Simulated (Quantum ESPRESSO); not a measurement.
## Cl K ELNES/XANES of AlCl3 (C2/m) from DFT

How do site, polarisation and core hole shape the Cl K edge of AlCl3 (C2/m)?

Program: Quantum ESPRESSO 7.5. Level of theory: X-ray absorption near-edge structure, plane-wave PAW LDA, one-electron final states by a Lanczos continued fraction. Results are calculated unless marked as measured.

**1. Set-up**

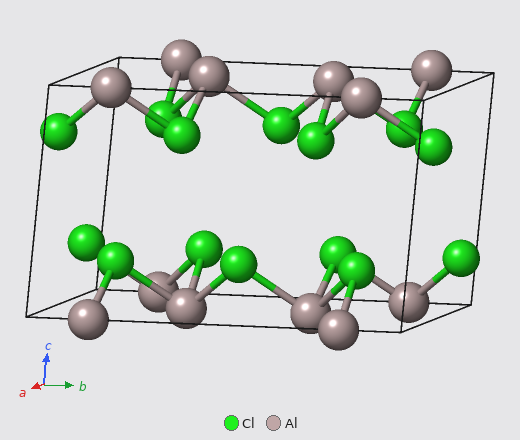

The cell as given, slightly off an axis (chlorine green, aluminium light grey). This picture shows the conventional cell, with its axes. Some periodic images of atoms are drawn too.

**2. The field without a hole**

A plain self-consistent run shows whether there is a gap, which decides the set-up of the core-hole run.

File scf.in:

```
&control
   calculation='scf', prefix='x', pseudo_dir='../pp', outdir='tmp', tprnfor=.true.
/
&system
   ibrav=0, nat=8, ntyp=4, nbnd=29
   ecutwfc=51, ecutrho=290
   occupations='smearing', smearing='mv', degauss=0.015
/
&electrons
   conv_thr=8.0e-08, electron_maxstep=120
   mixing_beta=0.5
/
ATOMIC_SPECIES
Cl3 1.0 Cl.lda-nl-kjpaw.UPF
Cl 1.0 Cl.lda-nl-kjpaw.UPF
Cl4 1.0 Cl.lda-nl-kjpaw.UPF
Al 1.0 Al.lda-nl-kjpaw.UPF
CELL_PARAMETERS angstrom
  2.95700000 -5.11700000 0.00000000
  2.95700000 5.11700000 0.00000000
  -1.92533108 0.00000000 5.83875023
ATOMIC_POSITIONS crystal
Cl3  0.78530000 0.78530000 0.77370000
Cl   0.21470000 0.21470000 0.22630000
Cl4  0.42689000 0.06951000 0.77520000
Cl   0.93049000 0.57311000 0.22480000
Cl   0.57311000 0.93049000 0.22480000
Cl   0.06951000 0.42689000 0.77520000
Al   0.16620000 0.83380000 0.00000000
Al   0.83380000 0.16620000 0.00000000
K_POINTS automatic
6 6 5 0 0 0
```

File Cl.lda-nl-kjpaw.ld1.in:

```
&input
   title='Cl', zed=17., rel=1, iswitch=3, dft='PZ',
   config='[Ne] 3s2 3p5 3d-1'
/
&inputp
   file_pseudopw='Cl.lda-nl-kjpaw.UPF', author='',
   lpaw=.true.,
   pseudotype=3,
   lloc=2,
   which_augfun='PSQ',
   rmatch_augfun_nc=.true.,
   nlcc=.true.,
   new_core_ps=.true.,
   rcore=1.3,
   tm=.true.,
   lgipaw_reconstruction=.true., use_paw_as_gipaw=.true.
/
5
3S  1  0  2.00  0.00  1.20  1.30  0.0
3S  1  0  0.00  6.20  1.20  1.30  0.0
3P  2  1  5.00  0.00  1.30  1.60  0.0
3P  2  1  0.00  3.20  1.30  1.60  0.0
3D  3  2  0.00  1.50  1.10  1.10  0.0
```

File Al.lda-nl-kjpaw.ld1.in:

```
&input
   title='Al', zed=13., rel=1, iswitch=3, dft='PZ',
   config='[Ne] 3s2 3p1 3d-1'
/
&inputp
   file_pseudopw='Al.lda-nl-kjpaw.UPF', author='',
   lpaw=.true.,
   pseudotype=3,
   lloc=2,
   which_augfun='PSQ',
   rmatch_augfun_nc=.true.,
   nlcc=.true.,
   new_core_ps=.true.,
   rcore=1.8,
   tm=.true.,
   lgipaw_reconstruction=.true., use_paw_as_gipaw=.true.
/
5
3S  1  0  2.00  0.00  1.50  1.90  0.0
3S  1  0  0.00  6.00  1.50  1.90  0.0
3P  2  1  1.00  0.00  1.50  1.90  0.0
3P  2  1  0.00  3.50  1.50  1.90  0.0
3D  3  2  0.00  1.00  1.90  1.90  0.0
```

The run is started by

```bash
$ OMP_NUM_THREADS=1 mpirun --oversubscribe --bind-to none -np 4 pw.x -nk 4 -in scf.in > scf.out
```

Output:

```text
     [... banner and references ...]
G-vector sticks info
     --------------------

     Using Slab Decomposition

     bravais-lattice index     =            0
     lattice parameter (alat)  =      11.1682  a.u.
     unit-cell volume          =    1192.3760 (a.u.)^3
     number of atoms/cell      =            8
     number of atomic types    =            4
     number of electrons       =        48.00
     number of Kohn-Sham states=           29
     kinetic-energy cutoff     =      51.0000  Ry
     charge density cutoff     =     290.0000  Ry
     scf convergence threshold =      8.0E-08
     mixing beta               =       0.5000
     number of iterations used =            8  plain     mixing
     Exchange-correlation= SLA  PZ   NOGX NOGC
                           (   1   1   0   0   0   0   0)

     celldm(1)=  11.168192  celldm(2)=   0.000000  celldm(3)=   0.000000
     celldm(4)=   0.000000  celldm(5)=   0.000000  celldm(6)=   0.000000

     crystal axes: (cart. coord. in units of alat)
               a(1) = (   0.500342  -0.865828   0.000000 )
               a(2) = (   0.500342   0.865828   0.000000 )
               a(3) = (  -0.325778   0.000000   0.987952 )

     reciprocal axes: (cart. coord. in units 2 pi/alat)
               b(1) = (  0.999316 -0.577482  0.329525 )
               b(2) = (  0.999316  0.577482  0.329525 )
               b(3) = ( -0.000000  0.000000  1.012195 )

     PseudoPot. #1 for Cl:     Pseudo is Projector augmented-wave + core cor, Zval =  7.0

     PseudoPot. #2 for Cl:     Pseudo is Projector augmented-wave + core cor, Zval =  7.0

     PseudoPot. #3 for Cl:     Pseudo is Projector augmented-wave + core cor, Zval =  7.0

     PseudoPot. #4 for Al:     Pseudo is Projector augmented-wave + core cor, Zval =  3.0

     atomic species   valence    mass     pseudopotential
     Cl3               7.00     1.00000     Cl( 1.00)
     Cl                7.00     1.00000     Cl( 1.00)
     Cl4               7.00     1.00000     Cl( 1.00)
     Al                3.00     1.00000     Al( 1.00)

     No symmetry found

   Cartesian axes

     site n.     atom                  positions (alat units)
         1        Cl3    tau(   1) = (   0.5337836   0.0000000   0.7643786  )
         2        Cl     tau(   2) = (   0.1411235   0.0000000   0.2235736  )
         3        Cl4    tau(   3) = (  -0.0041729  -0.3094295   0.7658605  )
         4        Cl     tau(   4) = (   0.6790800  -0.3094295   0.2220916  )
         5        Cl     tau(   5) = (   0.6790800   0.3094295   0.2220916  )
         6        Cl     tau(   6) = (  -0.0041729   0.3094295   0.7658605  )
         7        Al     tau(   7) = (   0.5003424   0.5780265   0.0000000  )
         8        Al     tau(   8) = (   0.5003424  -0.5780265   0.0000000  )

     number of k points=    92  Marzari-Vanderbilt smearing, width (Ry)=  0.0150
                       cart. coord. in units 2pi/alat
        k(    1) = (   0.0000000   0.0000000   0.0000000), wk =   0.0111111
        k(    2) = (   0.0000000   0.0000000   0.2024390), wk =   0.0222222
        k(    3) = (   0.0000000   0.0000000   0.4048779), wk =   0.0222222
        k(    4) = (   0.1665526   0.0962470   0.0549208), wk =   0.0222222
        k(    5) = (   0.1665526   0.0962470   0.2573598), wk =   0.0222222
[...]
k(   90) = (   0.1665526  -0.4812351   0.2573598), wk =   0.0222222
        k(   91) = (   0.0000000  -0.3849881  -0.2024390), wk =   0.0222222
        k(   92) = (   0.0000000  -0.3849881  -0.4048779), wk =   0.0222222

     Dense  grid:    99387 G-vectors     FFT dimensions: (  64,  64,  64)

     Smooth grid:    58733 G-vectors     FFT dimensions: (  54,  54,  54)

     Initial potential from superposition of free atoms

     starting charge      47.9959, renormalised to      48.0000
     Starting wfcs are   32 randomized atomic wfcs
     Checking if some PAW data can be deallocated...

     per-process dynamical memory:   143.1 Mb

     Self-consistent Calculation

     iteration #  1     ecut=    51.00 Ry     beta= 0.50
     Davidson diagonalization with overlap
     ethr =  1.00E-02,  avg # of iterations =  4.1

     Threshold (ethr) on eigenvalues was too large:
     Diagonalizing with lowered threshold

     Davidson diagonalization with overlap
     ethr =  3.31E-04,  avg # of iterations =  3.4

     total energy              =    -535.93782978 Ry
     estimated scf accuracy    <       0.15406551 Ry

     iteration #  2     ecut=    51.00 Ry     beta= 0.50
     Davidson diagonalization with overlap
     ethr =  3.21E-04,  avg # of iterations =  2.7

     total energy              =    -535.96041687 Ry
     estimated scf accuracy    <       0.01312827 Ry

     iteration #  3     ecut=    51.00 Ry     beta= 0.50
     Davidson diagonalization with overlap
     ethr =  2.74E-05,  avg # of iterations =  9.0

     total energy              =    -535.96145436 Ry
     estimated scf accuracy    <       0.00222266 Ry

     iteration #  4     ecut=    51.00 Ry     beta= 0.50
     Davidson diagonalization with overlap
     ethr =  4.63E-06,  avg # of iterations =  6.5

     total energy              =    -535.96162036 Ry
     estimated scf accuracy    <       0.00025158 Ry

     iteration #  5     ecut=    51.00 Ry     beta= 0.50
     Davidson diagonalization with overlap
     ethr =  5.24E-07,  avg # of iterations =  2.7

     total energy              =    -535.96163940 Ry
     estimated scf accuracy    <       0.00000797 Ry

     iteration #  6     ecut=    51.00 Ry     beta= 0.50
     Davidson diagonalization with overlap
     ethr =  1.66E-08,  avg # of iterations =  4.2

     total energy              =    -535.96164335 Ry
     estimated scf accuracy    <       0.00000109 Ry

     iteration #  7     ecut=    51.00 Ry     beta= 0.50
     Davidson diagonalization with overlap
     ethr =  2.28E-09,  avg # of iterations =  3.4

     total energy              =    -535.96164404 Ry
     estimated scf accuracy    <       0.00000031 Ry

     iteration #  8     ecut=    51.00 Ry     beta= 0.50
     Davidson diagonalization with overlap
     ethr =  6.54E-10,  avg # of iterations =  2.3

     End of self-consistent calculation

          k = 0.0000 0.0000 0.0000 (  7369 PWs)   bands (ev):

   -12.8750 -11.5982 -11.4409 -11.4273 -11.1148 -11.1011  -3.7368  -2.7420
    -1.8276  -1.7069  -1.5508  -1.2423  -1.1013  -0.0671   0.4462   0.5771
     0.6895   0.9572   0.9940   1.5597   1.6411   1.7520   1.7590   1.7924
     7.1471   7.3555   8.8674   9.8050  10.4963

     [... bands of 91 further k-points ...]

     the Fermi energy is     5.6739 ev

!    total energy              =    -535.96164409 Ry
     total all-electron energy =     -6490.964192 Ry
     estimated scf accuracy    <          7.8E-09 Ry
     smearing contrib. (-TS)   =      -0.00000000 Ry
     internal energy E=F+TS    =    -535.96164409 Ry

     The total energy is F=E-TS. E is the sum of the following terms:
     one-electron contribution =     -26.21170387 Ry
     hartree contribution      =      36.63506256 Ry
     xc contribution           =     -46.29106964 Ry
     ewald contribution        =    -153.85758847 Ry
     one-center paw contrib.   =    -346.23634466 Ry

     convergence has been achieved in   8 iterations

     Forces acting on atoms (cartesian axes, Ry/au):

     atom    1 type  1   force =     0.00057684   -0.00000025   -0.00031218
     atom    2 type  2   force =    -0.00057757   -0.00000007    0.00031306
     atom    3 type  3   force =    -0.00055658   -0.00117435    0.00026287
     atom    4 type  2   force =     0.00055566   -0.00117497   -0.00026347
     atom    5 type  2   force =     0.00055649    0.00117437   -0.00026369
     atom    6 type  2   force =    -0.00055467    0.00117481    0.00026321
     atom    7 type  4   force =     0.00000016   -0.00196562   -0.00000002
     atom    8 type  4   force =    -0.00000032    0.00196609    0.00000022

     Total force =     0.003953     Total SCF correction =     0.000074

     XML data file, charge density, pseudopotentials, collected wavefunctions

=------------------------------------------------------------------------------=
   JOB DONE.
=------------------------------------------------------------------------------=
```

The job ended after 53 s (4 MPI ranks of Intel Xeon 6975P-C (Granite Rapids), shared host; peak memory 0.2 GiB).

Absorbing atoms carry a label of their own (element plus a letter or digit), as the spectrum program needs them as separate species.

The mesh shows a gap of 5.05 eV, so the hole is first treated in a charged cell, without the excited electron.

**3. Spectrum without a core hole, Cl atom 1**

This cheap baseline ignores the attraction of the hole: it shows the absorber's empty states as they are in the ground state.

The absorber has 2 Al at 2.31 Å (bent, 95°, site symmetry m).

File xspectra.in:

```
&input_xspectra
   calculation='xanes_dipole', edge='K'
   prefix='x', outdir='tmp', xiabs=1, xe0=4.5082
   xonly_plot=.false., x_save_file='xanes.sav'
   xniter=3000, xcheck_conv=20, xerror=0.005
   xcoordcrys=.false., xepsilon(1)=1, xepsilon(2)=0, xepsilon(3)=0
/
&plot
   xnepoint=413, xemin=-10, xemax=45, terminator=.true., cut_occ_states=.true.
   xgamma=0.4
/
&pseudos
   filecore='../Cl.wfc'
/
&cut_occ
   cut_desmooth=0.1, cut_stepl=0.05, cut_stepu=0.05, cut_ierror=1e-5
/
5 5 4 0 0 0
```

The run is started by

```bash
$ OMP_NUM_THREADS=1 mpirun --oversubscribe --bind-to none -np 4 xspectra.x -nk 4 -in xspectra.in > xspectra.out
```

Output:

```text
     [... banner and references ...]
Reading input_file

     calculation: xanes_dipole

     xepsilon  [cartesian coordinates]:   1.000000   0.000000   0.000000

     xonly_plot: FALSE
        => complete calculation: Lanczos + spectrum plot

     filecore (core-wavefunction file): ../Cl.wfc

     main plot parameters:
        cut_occ_states: TRUE
        gamma_mode:  constant
        -> using xgamma [eV]:  0.40
        xemin [eV]: -10.00
        xemax [eV]:  45.00
        xnepoint:  413
        xe0 [eV]:   4.508200 (energy zero read in input file)

[...]
Results of STEP 1 successfully written in x_save_file
     x_save_file name:
     ->  xanes.sav
     x_save_file version:  2

     ... End STEP 1 ...

     ... Begin STEP 2 ...

     The spectrum is calculated using the following parameters:
        xe0 [eV]:    4.5082
        the occupied states are elimintate from the spectrum
        xemin [eV]: -10.00
        xemax [eV]:  45.00
        xnepoint:  413
        constant broadening parameter [eV]:    0.400
        Core level energy [eV]:  -2822.
         (from electron binding energy of neutral atoms in X-ray data booklet)

     Cross-section successfully written in xanes.dat

     ... End STEP 2 ...

                                END JOB XSpectra
```

It took 1.9 min on 4 MPI ranks; peak memory 0.11 GiB; 7.4 min of CPU time.

The Cl K spectrum, Cl atom 1, no core hole (energy from the lowest empty level; intensity scaled to a mean of 1 over the first 20 eV; the points at xe0, where the cut of filled states can leave a spike, are interpolated; polarised curves are means over the symmetry-equivalent atoms):

| E (eV) | isotropic | ε ∥ x | ε ∥ y | ε ∥ z |
| --- | --- | --- | --- | --- |
| -2.0 | 0.06 | 0.04 | 0.10 | 0.05 |
| -0.5 | 0.24 | 0.10 | 0.45 | 0.16 |
| 1.0 | 0.74 | 0.45 | 1.16 | 0.61 |
| 2.5 | 0.69 | 0.66 | 0.74 | 0.67 |
| 4.0 | 1.43 | 1.02 | 1.64 | 1.63 |
| 5.5 | 1.43 | 1.26 | 1.51 | 1.50 |
| 7.0 | 1.62 | 1.72 | 1.66 | 1.50 |
| 8.5 | 0.93 | 0.86 | 1.00 | 0.92 |
| 10.0 | 0.63 | 0.63 | 0.69 | 0.57 |
| 11.5 | 0.66 | 0.67 | 0.70 | 0.61 |
| 13.0 | 0.74 | 0.77 | 0.72 | 0.74 |
| 14.5 | 0.92 | 0.90 | 0.85 | 1.02 |
| 16.0 | 1.04 | 0.98 | 0.99 | 1.15 |
| 17.5 | 1.22 | 1.12 | 1.29 | 1.25 |
| 19.0 | 0.98 | 0.92 | 1.06 | 0.97 |
| 20.5 | 1.01 | 1.02 | 1.13 | 0.87 |
| 22.0 | 0.95 | 0.97 | 0.92 | 0.95 |
| 23.5 | 0.86 | 0.86 | 0.91 | 0.81 |
| 25.0 | 0.78 | 0.80 | 0.78 | 0.76 |
| 26.5 | 0.81 | 0.86 | 0.68 | 0.88 |
| 28.0 | 0.75 | 0.86 | 0.57 | 0.83 |
| 29.5 | 0.74 | 0.84 | 0.55 | 0.83 |
| 31.0 | 0.74 | 0.87 | 0.59 | 0.77 |

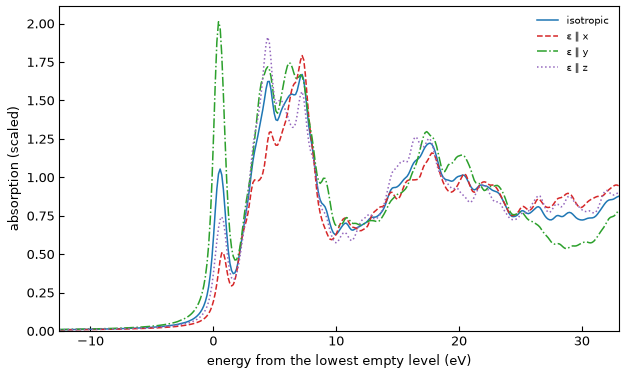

The Cl K edge, Cl atom 1, no core hole: main maxima at 4.6, 7.2 and 17.6 eV.

Main maxima below 24 eV (height): 0.6 eV (1.05), 4.6 eV (1.62), 7.2 eV (1.67), 17.6 eV (1.22), 20.3 eV (1.02) and 21.8 eV (0.95). A K edge sees empty p states on the absorber.

**4. Another broadening**

The final state's lifetime shortens with energy, so measured features broaden above the edge; the saved Lanczos coefficients are redrawn with a width that grows.

File xspectra_plot.in:

```
&input_xspectra
   calculation='xanes_dipole', edge='K'
   prefix='x', outdir='tmp', xiabs=1, xe0=4.5082
   xonly_plot=.true., x_save_file='xanes.sav'
   xniter=3000, xcheck_conv=20, xerror=0.005
   xcoordcrys=.false., xepsilon(1)=1, xepsilon(2)=0, xepsilon(3)=0
/
&plot
   xnepoint=413, xemin=-10, xemax=45, terminator=.true., cut_occ_states=.true.
   gamma_mode='variable', gamma_energy(1)=4, gamma_energy(2)=25, gamma_value(1)=0.32, gamma_value(2)=2.5
/
&pseudos
   filecore='../Cl.wfc'
/
&cut_occ
   cut_desmooth=0.1, cut_stepl=0.05, cut_stepu=0.05, cut_ierror=1e-5
/
5 5 4 0 0 0
```

The run is started by

```bash
$ OMP_NUM_THREADS=1 xspectra.x -in xspectra_plot.in > xspectra_plot.out
```

Output:

```text
     [... banner and references ...]
Reading input_file
     -------------------------------------------------------------------------

     calculation: xanes_dipole

     xonly_plot: TRUE
        => only the spectrum plot

     main plot parameters:
        cut_occ_states: TRUE
        gamma_mode:  variable
        -> first, constant up to point ( 4.00, 0.32) [eV]
        -> then, linear up to point (25.00, 2.50) [eV]
        -> finally, constant up to xemax
        xemin [eV]: -10.00
        xemax [eV]:  45.00
        xnepoint:  413
[...]
xemin [eV]: -10.00
        xemax [eV]:  45.00
        xnepoint:  413
        energy-dependent broadening parameter:
         -> first, constant up to point ( 4.00, 0.32) [eV]
         -> then, linear up to point (25.00, 2.50) [eV]
         -> finally, constant up to xemax
        Core level energy [eV]:  -2822.
         (from electron binding energy of neutral atoms in X-ray data booklet)

     Cross-section successfully written in xanes.dat

     -------------------------------------------------------------------------
                                END JOB XSpectra
     -------------------------------------------------------------------------
[key lines of the parts left out:]
Fermi level [eV]:   1.9826
```

It took 4.7 s on 1 MPI rank; peak memory 0.05 GiB.

With a Lorentzian half width 0.32 eV up to 4 eV, rising linearly to 2.5 eV at 25 eV (counted from xe0, 2.5 eV below the zero used here), the maxima are 0.6 eV (1.21), 4.4 eV (1.51), 6.4 eV (1.46) and 17.4 eV (1.02).

**5. Spectrum without a core hole, Cl atom 3**

This cheap baseline ignores the attraction of the hole: it shows the absorber's empty states as they are in the ground state.

The absorber has 2 Al at 2.31 Å (bent, 95°, site symmetry 1).

Edit xspectra.in of step 3 so:

```diff
@@ -2,3 +2,3 @@
    calculation='xanes_dipole', edge='K'
-   prefix='x', outdir='tmp', xiabs=1, xe0=4.5082
+   prefix='x', outdir='tmp', xiabs=3, xe0=4.5082
    xonly_plot=.false., x_save_file='xanes.sav'
```

The run is started by

```bash
$ OMP_NUM_THREADS=1 mpirun --oversubscribe --bind-to none -np 4 xspectra.x -nk 4 -in xspectra.in > xspectra.out
```

Output:

```text
     [... banner and references ...]
Reading input_file

     calculation: xanes_dipole

     xepsilon  [cartesian coordinates]:   1.000000   0.000000   0.000000

     xonly_plot: FALSE
        => complete calculation: Lanczos + spectrum plot

     filecore (core-wavefunction file): ../Cl.wfc

     main plot parameters:
        cut_occ_states: TRUE
        gamma_mode:  constant
        -> using xgamma [eV]:  0.40
        xemin [eV]: -10.00
        xemax [eV]:  45.00
        xnepoint:  413
        xe0 [eV]:   4.508200 (energy zero read in input file)

[...]
Results of STEP 1 successfully written in x_save_file
     x_save_file name:
     ->  xanes.sav
     x_save_file version:  2

     ... End STEP 1 ...

     ... Begin STEP 2 ...

     The spectrum is calculated using the following parameters:
        xe0 [eV]:    4.5082
        the occupied states are elimintate from the spectrum
        xemin [eV]: -10.00
        xemax [eV]:  45.00
        xnepoint:  413
        constant broadening parameter [eV]:    0.400
        Core level energy [eV]:  -2822.
         (from electron binding energy of neutral atoms in X-ray data booklet)

     Cross-section successfully written in xanes.dat

     ... End STEP 2 ...

                                END JOB XSpectra
```

Run time: 1.9 min. Hardware: 4 MPI ranks; peak memory 0.11 GiB.

The Cl K spectrum, Cl atom 3, no core hole (energy from the lowest empty level; intensity scaled to a mean of 1 over the first 20 eV; the points at xe0, where the cut of filled states can leave a spike, are interpolated; polarised curves are means over the symmetry-equivalent atoms):

| E (eV) | isotropic | ε ∥ x | ε ∥ y | ε ∥ z |
| --- | --- | --- | --- | --- |
| -2.0 | 0.06 | 0.08 | 0.06 | 0.05 |
| -0.5 | 0.24 | 0.36 | 0.19 | 0.16 |
| 1.0 | 0.74 | 0.98 | 0.64 | 0.60 |
| 2.5 | 0.70 | 0.71 | 0.69 | 0.69 |
| 4.0 | 1.36 | 1.47 | 1.18 | 1.44 |
| 5.5 | 1.44 | 1.47 | 1.32 | 1.53 |
| 7.0 | 1.72 | 1.69 | 1.76 | 1.71 |
| 8.5 | 0.95 | 1.01 | 0.92 | 0.93 |
| 10.0 | 0.63 | 0.65 | 0.62 | 0.63 |
| 11.5 | 0.67 | 0.68 | 0.70 | 0.63 |
| 13.0 | 0.73 | 0.72 | 0.73 | 0.73 |
| 14.5 | 0.89 | 0.90 | 0.90 | 0.88 |
| 16.0 | 1.01 | 0.98 | 0.94 | 1.12 |
| 17.5 | 1.14 | 1.15 | 1.06 | 1.20 |
| 19.0 | 1.04 | 1.06 | 1.02 | 1.04 |
| 20.5 | 1.04 | 1.09 | 1.05 | 0.99 |
| 22.0 | 0.91 | 0.95 | 0.93 | 0.87 |
| 23.5 | 0.89 | 0.92 | 0.88 | 0.86 |
| 25.0 | 0.77 | 0.76 | 0.75 | 0.81 |
| 26.5 | 0.75 | 0.72 | 0.78 | 0.75 |
| 28.0 | 0.75 | 0.64 | 0.83 | 0.79 |
| 29.5 | 0.72 | 0.62 | 0.78 | 0.76 |
| 31.0 | 0.72 | 0.65 | 0.73 | 0.78 |

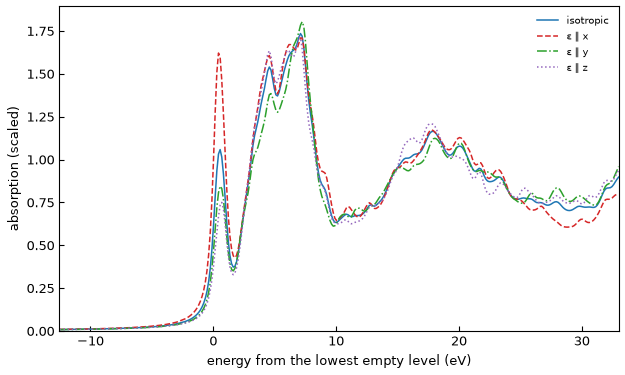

The Cl K edge, Cl atom 3, no core hole: main maxima at 4.6, 7.1 and 17.9 eV.

Main maxima below 24 eV (height): 0.6 eV (1.06), 4.6 eV (1.54), 7.1 eV (1.74), 17.9 eV (1.17) and 20.0 eV (1.08). 

[end of part 1 of 4]

[Banner, clock and machine lines of the logs are left out without a mark of their own.]

[Logs are printed without paths, hosts, clocks, repeated set-up lines and the standing remarks that a program may print on its own settings, such as how far it seeks lower states.]

[Hosts, paths, dates, database ids (printed as entryN), source tags and the programs' standing remarks are cut or masked in the printed files.]

[Lists of maxima count a maximum above −3 eV only where it reaches 4 % of the highest in the window and stands out from its surroundings by 2 % of it (1.5 % where it reaches 55 %); shoulders and weaker maxima are passed over, and of the rest the first, up to two pre-edge ones and the few strongest are named.]
